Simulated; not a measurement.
**AlPH (quartet): correlated methods under varied settings at distance Al1–H3 = 2.639 Å**

Aim: run AlPH (quartet) at one geometry under a spread of methods and options, and see what each costs and gives.

The runs use an electronic-structure code, Gaussian basis; the settings change from run to run.

18 further runs of the same task are left out: 14 that didn't finish, 4 set aside as unsound or not needed.

### 1 What is computed

The geometry derives from a PBE0/def2-TZVP stationary point (not a proven minimum). One bond is set to the value named and the two fragments are kept rigid.

3 atoms, charge 0, spin multiplicity 4.

Atoms are counted from 1 here; the program's logs count them from 0.

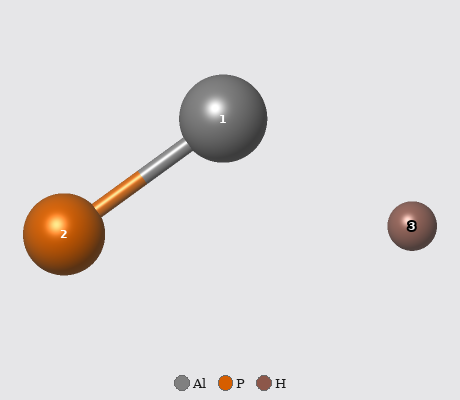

The geometry (aluminium grey, phosphorus orange, hydrogen brown); atoms are numbered from 1 in the order of the file.

Coordinates:

| atom | x (Å) | y (Å) | z (Å) |
| --- | --- | --- | --- |
| Al1 | 0.00000 | -0.12315 | 1.22945 |
| P2 | 0.00000 | 0.03556 | -1.15150 |
| H3 | 0.00000 | 2.20376 | 2.47437 |

### 2 NEVPT2(3,4)/6-31G

in.yaml reads:

```yaml
crystal:
  periodic: [false, false, false]
  atoms:
    - {symbol: Al, position_ang: [0.000000, -0.123146, 1.229446]}
    - {symbol: P, position_ang: [0.000000, 0.035559, -1.151503]}
    - {symbol: H, position_ang: [0.000000, 2.203760, 2.474368]}
basis:
  gaussian: {orbitals: 6-31G}
magnetization: {spin_polarized: false, initial_magnetization: 3}
hamiltonian: {pseudopotentials: {relativity: none}}
correlation: {method: sc_nevpt2, electrons: outside_noble_gas, active_space: {window: {electrons: 3, orbitals: 4}}}
scf: {lower_state_search: full}
```

On the command line:

```
$ dft run in.yaml --threads 1 --pin off --events-out ev --progress --plain --max-ram 2393MiB
```

Output:

```text
Functional definition: HF
  name "HF"
  cite "Fock, Z. Phys. 61, 126 (1930) doi:10.1007/BF01340294"
  parent pbe
  exchange = exact_x
  correlation = 0
310 factors; integrals over basis functions are off by at most 1.7e-4 eV
mean field evaluation 1: about -15864.2616 eV, gradient 7.6e0 eV
mean field evaluation 2: about -15864.2634 eV, gradient 7.6e0 eV
mean field evaluation 4: about -15865.1931 eV, gradient 1.3e0 eV
mean field evaluation 8: about -15865.2653 eV, gradient 3.2e-1 eV
mean field evaluation 16: about -15865.6661 eV, gradient 2.1e-2 eV
mean field evaluation 32: about -15865.2602 eV, gradient 2.1e-6 eV
mean field evaluation 64: about -15865.1277 eV, gradient 4.1e-1 eV
mean field evaluation 96: about -15865.0837 eV, gradient 3.5e-2 eV
mean field evaluation 128: about -15833.5901 eV, gradient 1.5e2 eV
mean field evaluation 160: about -15865.0837 eV, gradient 2.3e-4 eV
mean field evaluation 192: about -15861.4483 eV, gradient 1.8e1 eV
mean field evaluation 224: about -15865.6661 eV, gradient 2.8e-6 eV
mean field -15865.66608669 eV, -583.0524745512 hartree, gradient 2.5e-6 eV, S^2 3.750000; 19 other end points of the search recorded, 0 dependent functions left out
reference -15865.66608669 eV, -583.0524745512 hartree; 16, 13 occupied and 12, 15 virtual orbitals, 310 factors
state -15865.66608669 eV, -583.0524745512 hartree
state -15865.66608669 eV, -583.0524745512 hartree; corrected -15867.06131515 eV, -583.1037482513 hartree
state -15865.26017672 eV, -583.0375576349 hartree
state -15865.26017672 eV, -583.0375576349 hartree; corrected -15867.02249551 eV, -583.1023216560 hartree
state -15865.66608669 eV, -583.0524745512 hartree; corrected -15867.06131515 eV, -583.1037482513 hartree
WARN: 1 active orbitals are nearly empty or full. The corrections depend on them more than the energy does, and are more stable in an active space without them
Total energy: -15867.06131515 eV, -583.1037482513 hartree
```

Run time: 1.8 s. Hardware: 1 thread of Arm Neoverse V2, shared host.

From the report: 2 determinants; active occupations 1.00, 1.00, 1.00, 0.00. The report marks this result as in doubt.

### 3 HF/6-31++G**

in.yaml reads:

```yaml
crystal:
  periodic: [false, false, false]
  atoms:
    - {symbol: Al, position_ang: [0.000000, -0.123146, 1.229446]}
    - {symbol: P, position_ang: [0.000000, 0.035559, -1.151503]}
    - {symbol: H, position_ang: [0.000000, 2.203760, 2.474368]}
basis:
  gaussian: {orbitals: "6-31++G**"}
magnetization: {spin_polarized: false, initial_magnetization: 3}
hamiltonian: {xc: hf}
accuracy: high
output: {orbitals: {seedname: orbitals}}
```

Launched as before.

Output:

```text
Functional definition: HF
  name "HF"
  cite "Fock, Z. Phys. 61, 126 (1930) doi:10.1007/BF01340294"
  parent pbe
  exchange = exact_x
  correlation = 0
888 factors; integrals over basis functions are off by at most 4.1e-9 eV
mean field evaluation 1: about -15864.8482 eV, gradient 7.5e0 eV
mean field evaluation 2: about -15864.8636 eV, gradient 7.6e0 eV
mean field evaluation 4: about -15865.8669 eV, gradient 1.6e0 eV
mean field evaluation 8: about -15865.9567 eV, gradient 3.9e-1 eV
mean field evaluation 16: about -15865.9644 eV, gradient 3.0e-2 eV
mean field evaluation 32: about -15860.9874 eV, gradient 1.2e1 eV
mean field evaluation 64: about -15866.1597 eV, gradient 8.1e-1 eV
mean field evaluation 96: about -15865.5034 eV, gradient 2.7e0 eV
mean field evaluation 128: about -15865.9744 eV, gradient 1.1e-1 eV
mean field evaluation 160: about -15865.6119 eV, gradient 4.5e-1 eV
mean field evaluation 192: about -15865.9653 eV, gradient 1.6e-1 eV
mean field evaluation 224: about -15865.9644 eV, gradient 4.9e-8 eV
mean field -15866.33376365 eV, -583.0770112270 hartree, gradient 1.9e-8 eV, S^2 3.750000; 7 other end points of the search recorded, 0 dependent functions left out
reference -15866.33376365 eV, -583.0770112270 hartree; 16, 13 occupied and 36, 39 virtual orbitals, 888 factors
Total energy: -15866.33376365 eV, -583.0770112270 hartree
```

Wall time 2.1 s (1 thread of Arm Neoverse V2, shared host).

### 4 CCSDT(Q)/B/def2-SVP

Changes to in.yaml since step 3:

```diff
@@ -7,6 +7,8 @@
 basis:
-  gaussian: {orbitals: "6-31++G**"}
+  gaussian: {orbitals: def2-SVP, point_charges: [{charge: -1.00, position_ang: [3.151, 0.299, 0.177]}]}
 magnetization: {spin_polarized: false, initial_magnetization: 3}
-hamiltonian: {xc: hf}
+hamiltonian: {xc: {name: B3LYP}}
+correlation: {method: ccsdt_q_b, electrons: outside_noble_gas}
 accuracy: high
-output: {orbitals: {seedname: orbitals}}
+scf: {lower_state_search: off}
+output: {forces: true}
```

The command is unchanged.

Output:

```text
Functional definition: B3LYP
  name "B3LYP"
  cite "Stephens, Devlin, Chabalowski & Frisch, J. Phys. Chem. 98, 11623 (1994) doi:10.1021/j100096a001"
  cite "Becke, Phys. Rev. A 38, 3098 (1988) doi:10.1103/PhysRevA.38.3098"
  cite "Lee, Yang & Parr, Phys. Rev. B 37, 785 (1988) doi:10.1103/PhysRevB.37.785"
  cite "Vosko, Wilk & Nusair, Can. J. Phys. 58, 1200 (1980) doi:10.1139/p80-159"
  parameter a0 = 0.2
  parameter ax = 0.72
  parameter ac = 0.81
  exchange = (1 - a0 - ax)*slater_x + ax*b88_x + a0*exact_x
  correlation = (1 - ac)*vwn_rpa_c + ac*lyp_c
these checks for a lower state are left out or cut short: starts, cluster_reference, orbital_swaps, neighbouring_geometries, increment
681 factors; integrals over basis functions are off by at most 4.0e-9 eV
mean field evaluation 1: about -15892.1608 eV, gradient 1.3e1 eV
mean field evaluation 2: about -15892.1803 eV, gradient 1.3e1 eV
mean field evaluation 4: about -15892.8399 eV, gradient 1.0e1 eV
mean field evaluation 8: about -15893.9229 eV, gradient 1.5e0 eV
mean field evaluation 16: about -15893.9685 eV, gradient 1.0e-2 eV
mean field evaluation 32: about -15893.9685 eV, gradient 3.7e-7 eV
mean field -15893.96853533 eV, -584.0925703544 hartree, gradient 2.7e-8 eV, S^2 3.750000; 0 other end points of the search recorded, 0 dependent functions left out
10 core orbitals not correlated: weight in the atoms' cores, before any rotation towards them, 1.000 or more for the frozen orbitals, at most 0.000 for the correlated occupied ones
reference -15862.16079054 eV, -582.9236572936 hartree; 6, 3 occupied and 25, 28 virtual orbitals, 681 factors
second order -3.63223149 eV of doubles, -0.41378446 eV of singles
cycle   1  -4.54612430 eV  change   -4.9e-1 eV  update   9.2e-2
cycle   2  -4.86610093 eV  change   -3.2e-1 eV  update   4.9e-2
cycle   3  -5.03775582 eV  change   -1.7e-1 eV  update   2.7e-2
cycle   4  -5.03160980 eV  change    6.1e-3 eV  update   1.1e-2
cycle   5  -5.03281031 eV  change   -1.2e-3 eV  update   6.8e-3
cycle   6  -5.03944623 eV  change   -6.6e-3 eV  update   3.8e-3
cycle   7  -5.03917112 eV  change    2.8e-4 eV  update   2.4e-3
cycle   8  -5.04069537 eV  change   -1.5e-3 eV  update   1.5e-3
cycle   9  -5.04219214 eV  change   -1.5e-3 eV  update   8.7e-4
cycle  10  -5.04138423 eV  change    8.1e-4 eV  update   6.0e-4
cycle  11  -5.04203178 eV  change   -6.5e-4 eV  update   4.0e-4
cycle  12  -5.04195212 eV  change    8.0e-5 eV  update   2.8e-4
cycle  13  -5.04198014 eV  change   -2.8e-5 eV  update   2.1e-4
cycle  14  -5.04197174 eV  change    8.4e-6 eV  update   1.5e-4
cycle  15  -5.04189912 eV  change    7.3e-5 eV  update   1.0e-4
cycle  16  -5.04188819 eV  change    1.1e-5 eV  update   6.9e-5
cycle  17  -5.04190928 eV  change   -2.1e-5 eV  update   4.2e-5
cycle  18  -5.04190606 eV  change    3.2e-6 eV  update   2.3e-5
cycle  19  -5.04190615 eV  change   -9.1e-8 eV  update   1.5e-5
cycle  20  -5.04191333 eV  change   -7.2e-6 eV  update   8.3e-6
cycle  21  -5.04191293 eV  change    4.0e-7 eV  update   5.7e-6
cycle  22  -5.04191402 eV  change   -1.1e-6 eV  update   3.3e-6
cycle  23  -5.04191372 eV  change    3.0e-7 eV  update   2.1e-6
cycle  24  -5.04191286 eV  change    8.6e-7 eV  update   1.4e-6
cycle  25  -5.04191242 eV  change    4.3e-7 eV  update   9.4e-7
cycle  26  -5.04191241 eV  change    1.4e-8 eV  update   6.8e-7
cycle  27  -5.04191217 eV  change    2.4e-7 eV  update   4.9e-7
cycle  28  -5.04191216 eV  change    6.8e-9 eV  update   3.8e-7
cycle  29  -5.04191215 eV  change    1.4e-8 eV  update   2.3e-7
cycle  30  -5.04191206 eV  change    8.4e-8 eV  update   1.2e-7
cycle  31  -5.04191209 eV  change   -2.2e-8 eV  update   8.1e-8
cycle  32  -5.04191211 eV  change   -2.6e-8 eV  update   5.8e-8
cycle  33  -5.04191214 eV  change   -2.4e-8 eV  update   4.5e-8
cycle  34  -5.04191213 eV  change    2.4e-9 eV  update   3.7e-8
cycle  35  -5.04191215 eV  change   -1.9e-8 eV  update   2.6e-8
cycle  36  -5.04191216 eV  change   -8.1e-9 eV  update   1.8e-8
cycle  37  -5.04191216 eV  change   -1.9e-9 eV  update   9.4e-9
cycle  38  -5.04191216 eV  change    1.8e-9 eV  update   5.5e-9
cycle  39  -5.04191216 eV  change    1.7e-9 eV  update   3.4e-9
cycle  40  -5.04191216 eV  change  -6.5e-10 eV  update   2.0e-9
cycle  41  -5.04191216 eV  change  -7.5e-11 eV  update   1.2e-9
cycle  42  -5.04191216 eV  change  -4.4e-10 eV  update  6.9e-10
perturbative correction -0.01054209 eV, -0.0003874148 hartree
the calculation of the forces begins
Total energy: -15867.21324479 eV, -583.1093315627 hartree
Atom 0 at     0.000000    -0.123146     1.229446 Å, force     0.757971     1.257096     0.382916 eV/Å
Atom 1 at     0.000000     0.035559    -1.151503 Å, force    -0.008709    -0.012948    -0.043263 eV/Å
Atom 2 at     0.000000     2.203760     2.474368 Å, force    -0.106829    -1.078751    -0.518602 eV/Å
Dipole moment:     0.421037    -0.410303    -0.160395 e Å
Checks for a lower state left out: starts, cluster_reference, orbital_swaps, neighbouring_geometries, increment
```

Wall time 1.9 min (1 thread of Arm Neoverse V2, shared host); peak memory 1.2 GiB.

From the report: correlation -5.0525 eV; T1 0.041; largest double amplitude 0.08. The orbitals are Kohn-Sham ones, so correlation energy and T1 don't compare with those on Hartree-Fock orbitals.

### 5 All runs side by side

 † marks a result that the program doubts.

| level | correlated | functions | energy (eV) | time |
| --- | --- | --- | --- | --- |
| NEVPT2(3,4)/6-31G † | outside noble gas | 28 | -15867.0613 | 1.8 s |
| HF/6-31++G** |  | 52 | -15866.3338 | 2.1 s |
| CCSDT(Q)/B/def2-SVP (beside a point charge, on B3LYP orbitals) | outside noble gas | 41 | -15867.2132 | 1.9 min |

### 6 Summary of results

```
quantity                                                                    value
    runs                                                                        3
quickest                                               NEVPT2(3,4)/6-31G †, 1.8 s
 slowest  CCSDT(Q)/B/def2-SVP (beside a point charge, on B3LYP orbitals), 1.9 min
```

**Reading.** Total energies in different bases, with other cores or another treatment of relativity can't be set against each other. CCSDT(Q)/B/def2-SVP (beside a point charge, on B3LYP orbitals) took 67 times as long as NEVPT2(3,4)/6-31G †; the jobs differ in more than the method.
